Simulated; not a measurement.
# Si_N in GaN (P6_3mc), charge +1, part 2 of 2

Aim: the structure, spin and electronic states of Si_N in GaN (P6_3mc) with charge +1. The model is a cell of 72 host atoms with 1 N taken out and 1 Si put in.

Plane-wave PAW DFT, r2SCAN; relaxation and single points of a defect supercell at fixed charge in a uniform background.

So far: The starting structure; Relaxing the atoms, r2SCAN.

**3. Single point**

Level of this step: plane-wave PAW DFT, r2SCAN; single point of a charged defect supercell on the structure relaxed with r2SCAN; PAW set soft_1.

Defect states can disperse in a cell of this size, so the energy is taken again at a 2×2×2 shifted mesh, on the relaxed structure. This run also reports how far each state near the gap is spread, and the spin density at the nuclei.

The sampling is now a 2×2×2 shifted mesh.

qp1_M2.point/input.yaml

```yaml
crystal:
  checkpoint: "../qp1_M2.relax.run"
  host: checkpoint
total_charge: 1
basis:
  ecutwfc: 500
  xc_grid: 2
hamiltonian:
  xc: r2scan
  pseudopotentials: { kind: paw, paw: { folder: soft_1 } }
kpoints:
  mp_grid: { grid: [2, 2, 2], shift: [0.5, 0.5, 0.5] }
magnetization:
  spin_polarized: true
  initial_magnetization: 2
  spin_locking: { lock_magnetization: hard }
scf:
  occupations: { method: fermi_dirac, width: 0.01 }
  max_iter: 60
output:
  forces: true
  eigenvalues: true
  charged_corrections:
    epsilon: [5.83, 5.83, 6.02]
    static_epsilon: [10.1, 10.1, 11.19]
    defect_position: [0.555556, 0.444444, 0.437947]
  eigenstates: { localisation: true }
  populations: true
  efg: {}
checkpoint:
  read: "../qp1_M2.relax.run"
  write: "../qp1_M2.point.run"
  compress: false
  write_wavefunctions: false
  write_every: 100000
```

Command:

```bash
$ dft run input.yaml --threads 4 --pin off --max-ram 15073MiB --backend cpu --events-out ev --progress --plain --runs-dir out
```

Numbers of over 12 decimals in the logs are rounded to 6 here.

The log of the run:

```text
[...]
crystal.checkpoint: the structure is that of <dir>, a `relax` run, at its step 7: its result, under r2scan at a charge of 1 e; 72 atoms read, 0 with a starting moment; crystal.structure_sha256 for this input is
[...]
Crystal: 72 atoms, lattice volume = 818.845 Å³
Basis set: ecut = 500 eV, 20899 PW (Γ), exchange–correlation on 144×144×160 points (8 copies of the dense FFT grid, shifted against one another)
Bands: 396, of which v1, the nominal top of the filled ones, is band 323 counted from 1 (322 counted from 0)
Symmetry: 1 space group operations
[...]
k-points: 4 of 8 (time reversal used)
[...]
Stability of the state it starts from, as read at its close in the collinear treatment: not read, because the mixer in use, unlike msr1, does not test its closes by its own steps (another_mixer); its run was given moments
Starting moments: Σ|m| = 2 μB on 72 of 72 sites; this step starts from the density that it was given
[...]
SCF iter  16: F=-150608.445134 eV  HF=-150608.445134 eV  |F-HF|=8.15e-10  |Δ(HF+E_count)|=   7.22e-9  Δρ=4.84e-7 (↑3.88e-7 ↓4.84e-7)  dr2=5.08e-9  dr2_τ=2.10e-11  dr2_m=2.56e-10  M=2.000 μB ∫|m|=2.193 μB  ethr=4.01e-12  ⟨swp⟩=4.0  Hψ=8414  notcnv=0
SCF 1 converged in 16 iterations: F = -150608.445134 eV  dr2 = 5.08e-9
[...]
this state was not tested for a lower state beside it, because the mixer in use, unlike msr1, does not test its closes by its own steps (another_mixer; see scf.mixing.algorithm and scf.lower_state_search)
SCF converged after 16 iterations
Magnetization: 2.0000 μB (324.0000 up, 322.0000 down)
Absolute magnetization: 2.1930 μB (∫|ρ↑−ρ↓|, with the PAW one-centre terms)
[...]
Per-site moments (μB) at R_I (Å): [(-0.000204078, 0.799840), (-0.000389574, 0.800258), (0.038549, 0.783073), [... 69 left out ...]
Free energy (F): -150608.445134 eV
[...]
Internal energy: -150608.445130 eV  (E = F + TS)
E sigma→0 (E₀):  -150608.445132 eV
Entropy (-TS):   -0.000004 eV (-0.000 meV/atom)
Fermi energy:    10.553838 (↑ 11.550438, ↓ 10.553838) eV
[...]
--- Forces (eV/Å), atoms counted from 1 ---
  atom   1  Ga     0.08632331     0.06925279    -0.18633225
  atom   2  Ga    -0.11264494     0.03613855     0.05423289
  [... 8 atoms left out ...]
  atom  11  N      0.04856682    -0.02854256    -0.00857146
  [... 14 atoms left out ...]
  atom  26  Ga     0.22672231    -0.34013024     0.10595683
  atom  27  N     -0.05154077     0.04747148     0.03173077
  [... 5 atoms left out ...]
  atom  33  Ga    -0.08922207    -0.20469795     0.46680086
  atom  34  Ga     0.18183172     0.04815299     0.09892618
  atom  35  Si    -0.08395620     0.23423411    -0.46137578
  [... 1 atom left out ...]
  atom  37  Ga    -0.01330249     0.11541523    -0.00847734
  [... 5 atoms left out ...]
  atom  43  N     -0.01786438     0.02298809     0.00022205
  [... 14 atoms left out ...]
  atom  58  Ga     0.02286060    -0.10983303     0.36293893
  atom  59  N     -0.07793349     0.01112482    -0.01266313
  [... 13 atoms left out ...]
  max |Σ_I F_I| component: 6.19e-3 eV/Å
--- PAW observables at the nuclei: V_zz in 10²¹ V/m², potentials from the cell's mean, atoms counted from 1 ---
  [... 20 lines on atoms farther from the defect left out ...]
  atom  11  N  V_zz =    +0.829512   η = 0.5697   by run symmetry: allowed
            electrostatic potential = -517.831783 V   contact ρ = 1412.633906 e/Å³   contact ρ_s (e/Å³): all electrons +0.294922, valence +0.400954
  [... 28 lines on atoms farther from the defect left out ...]
  atom  26  Ga V_zz =    +3.113017   η = 0.9839   by run symmetry: allowed
[...]
atom  27  N  V_zz =    +0.863945   η = 0.3381   by run symmetry: allowed
[...]
atom  33  Ga V_zz =    +8.815803   η = 0.1574   by run symmetry: allowed
[...]
atom  34  Ga V_zz =    +8.519051   η = 0.0479   by run symmetry: allowed
[...]
atom  35  Si V_zz =    -8.525810   η = 0.1375   by run symmetry: allowed
[...]
atom  37  Ga V_zz =    +1.470098   η = 0.9008   by run symmetry: allowed
[...]
atom  43  N  V_zz =    +0.967341   η = 0.1309   by run symmetry: allowed
[...]
atom  58  Ga V_zz =    -1.747802   η = 0.9038   by run symmetry: allowed
[...]
atom  59  N  V_zz =    +0.771265   η = 0.3118   by run symmetry: allowed
[...]
F Makov-Payne    = n/a  (the rows are of the electrons' constant alone; dft place-levels tells what screens the charge)
[...]
--- Band table (eV; the first three rows and the last of 8) ---
[...]
[... further k-points left out ...]
--- Löwdin populations: 72 sites ---
  site symbol       q [e]    m [muB]
     0     Ga     12.1248    -0.0026
     1     Ga     12.1223    -0.0049
  [... 8 atoms left out ...]
    10      N      5.7895     0.0983
  [... 14 atoms left out ...]
    25     Ga     12.3276     0.0536
    26      N      5.7937     0.0755
  [... 5 atoms left out ...]
    32     Ga     12.2909     0.0514
    33     Ga     12.2950     0.0932
    34     Si      4.0168     0.8984
  [... 1 atom left out ...]
    36     Ga     12.1290    -0.0078
  [... 5 atoms left out ...]
    42      N      5.7931     0.0811
  [... 14 atoms left out ...]
    57     Ga     12.3433     0.0209
    58      N      5.7911     0.0884
  [... 13 atoms left out ...]
  spilling = 0.001754 (of n_electrons = 646.000000)
```

It took 7.9 min on 4 threads of Intel Xeon 6975P-C (Granite Rapids), shared host; peak memory 8.1 GiB.

Under r2SCAN at a 2×2×2 shifted mesh the largest force component on this structure is 0.47 eV/Å, so it isn't at rest in these settings.

From eigenstates.tsv, first k-point; energies on the run's zero. The participation number counts the atoms that a state is spread over, of 72; bands count from 0.

```
spin  band  energy (eV)  occupation  participation  largest share on  share
down   316        8.899        1.00           43.5               N28   0.04
down   317        8.927        1.00           39.7               N39   0.05
down   318        8.987        1.00           36.7               N44   0.05
down   319        9.166        1.00           42.2               N51   0.04
down   320        9.222        1.00           40.8               N55   0.04
down   321       10.018        1.00            8.0              Si35   0.30
down   322       10.660        0.00            7.3              Si35   0.32
down   323       10.837        0.00            7.1              Si35   0.32
down   324       13.496        0.00           67.5               N19   0.02
down   325       14.172        0.00           52.7              Ga26   0.05
down   326       14.244        0.00           57.0              Ga34   0.04
  up   318        8.955        1.00           36.4               N44   0.05
  up   319        9.123        1.00           42.0               N51   0.04
  up   320        9.187        1.00           39.3               N55   0.05
  up   321        9.629        1.00           10.8              Si35   0.26
  up   322        9.895        1.00            9.6              Si35   0.28
  up   323        9.984        1.00            9.0              Si35   0.29
  up   324       13.463        0.00           67.1               N19   0.02
  up   325       14.128        0.00           53.1              Ga26   0.05
  up   326       14.200        0.00           57.7              Ga34   0.04
  up   327       14.394        0.00           59.5              Si35   0.05
  up   328       14.479        0.00           63.2              Ga33   0.03
```

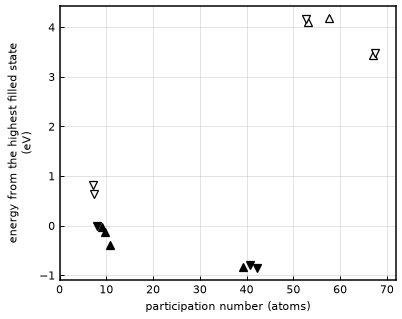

States next to the filling edge at the first k-point: energy against spread. Filled marks are occupied, open marks empty; triangles up and down are the spins.

Under r2SCAN at the first k-point of a 2×2×2 shifted mesh, the highest filled state is spin down, spread over 8 of 72 atoms, and the lowest empty one, 0.64 eV above it, is spin down, spread over 7 of 72 atoms.

Valence electrons by atom (Löwdin), nearest atoms first, with the excess over far atoms of the same element, which can also hold differences between inequivalent host sites (the log counts sites from 0):

```
atom  distance from the centre (Å)  electrons  excess
Si35                          0.05      4.017       -
Ga26                          2.21     12.328   0.188
Ga58                          2.21     12.343   0.204
Ga34                          2.28     12.295   0.156
Ga33                          2.37     12.291   0.152
Ga37                          3.21     12.129  -0.010
 N59                          3.21      5.791  -0.023
 N27                          3.22      5.794  -0.020
```

The largest moments in the atoms' spheres: Si35 0.34, N11 0.08, N60 0.07, N59 0.07, N43 0.06, N36 0.06 μB.

Contact couplings A = (2/3) μ0 ge μB gN μN ρs / (2S h), for each element's most abundant magnetic isotope:

```
atom  isotope  distance from the centre (Å)  contact spin density (e/Å³)  A (MHz)
Si35     29Si                          0.05                        0.756    -49.8
Ga33     69Ga                          2.37                       -0.515    -41.1
Ga34     69Ga                          2.28                        0.299     23.8
Ga18     69Ga                          4.91                       -0.221    -17.6
Ga58     69Ga                          2.21                       -0.209    -16.7
Ga26     69Ga                          2.21                        0.200     15.9
Ga10     69Ga                          4.89                        0.183     14.6
Ga42     69Ga                          4.90                        0.151     12.0
Ga37     69Ga                          3.21                       -0.127    -10.1
Ga57     69Ga                          3.74                       -0.126    -10.0
```

From the caveats of place-levels on the r2SCAN run of this state at a 2×2×2 shifted mesh, each cut to its opening words:

- charge +1 (2 μB): the host's ions (past the first shell or, of a walk that freed a part, those that it held) aren't shown at rest: they stand up to 0.111 Å off their sites, 2.70 [...]
- charge +1 (2 μB): its displacements don't fall off away from the defect: farther atoms stand 0.021 Å off the host's places
- charge +1 (2 μB): flagged: stability check not made

**4. Outcome**

| Quantity | Value |
| --- | --- |
| charge | +1 |
| total moment | 2.00 μB, locked in the input |
| energy gained in the first finished relaxation of this state as set up | 6.59 eV, from the randomly displaced start |
| largest displacement from the ideal sites | 0.42 Å |
| neighbours of Si35 | Ga 2.23, Ga 2.23, Ga 2.30, Ga 2.32, N 3.20, N 3.21, N 3.21, N 3.22, N 3.23, N 3.23, N 3.25, Ga 3.26, N 3.26 Å |
| correction by place-levels, image charge and alignment (r2SCAN) | 0.30 eV |
| move of Si35 off its site | 0.05 Å |
| highest filled state at the first k-point | spin down, spread over 8 of 72 atoms |
| lowest empty state at the first k-point | 0.64 eV above it, spin down, spread over 7 of 72 atoms |

What this shows: At charge +1 the cell relaxes by 6.59 eV from its start (a figure that depends in part on that start) in its first finished relaxation; after the last one (r2SCAN) atoms stand up to 0.42 Å from the ideal sites; at the first k-point the highest filled state is spread over 8 of 72 atoms and the lowest empty one lies 0.64 eV above it. place-levels (r2SCAN) holds charge +1 at 2 μB (lowest) and 0 μB (0.24 eV over the lowest), and puts (+1/0) at 0.70 eV above the valence top, with a gap of 2.35 eV. The energy fell by 6.587 eV from the randomly displaced start; against the sites as typed, Ga33 ends farthest off, by 0.42 Å, once the mean shift is taken out. Against a neutral run at the same places, place-levels reads the difference in charge as narrow (1.54 Å where it is widest against the cell, wide from 1.80 Å); the carrier so read can be that of either run. Keep in mind: r2SCAN makes the gap too small and tends to spread out bound carriers; force components of up to 0.47 eV/Å remain in a run at the final settings.

[Logs are printed without paths, hosts, clocks, repeated set-up lines and the standing remarks that a program may print on its own settings, such as how far it seeks lower states.]

[Hosts, paths, dates, database ids (printed as entryN), source tags and the programs' standing remarks are cut or masked in the printed files.]

[A defect's name tells the site on which it was built; relaxed atoms can leave that site.]

[For some hosts the program warned that the k-mesh of the response run may be too coarse for force constants and the static dielectric constant; such warnings are not shown here.]
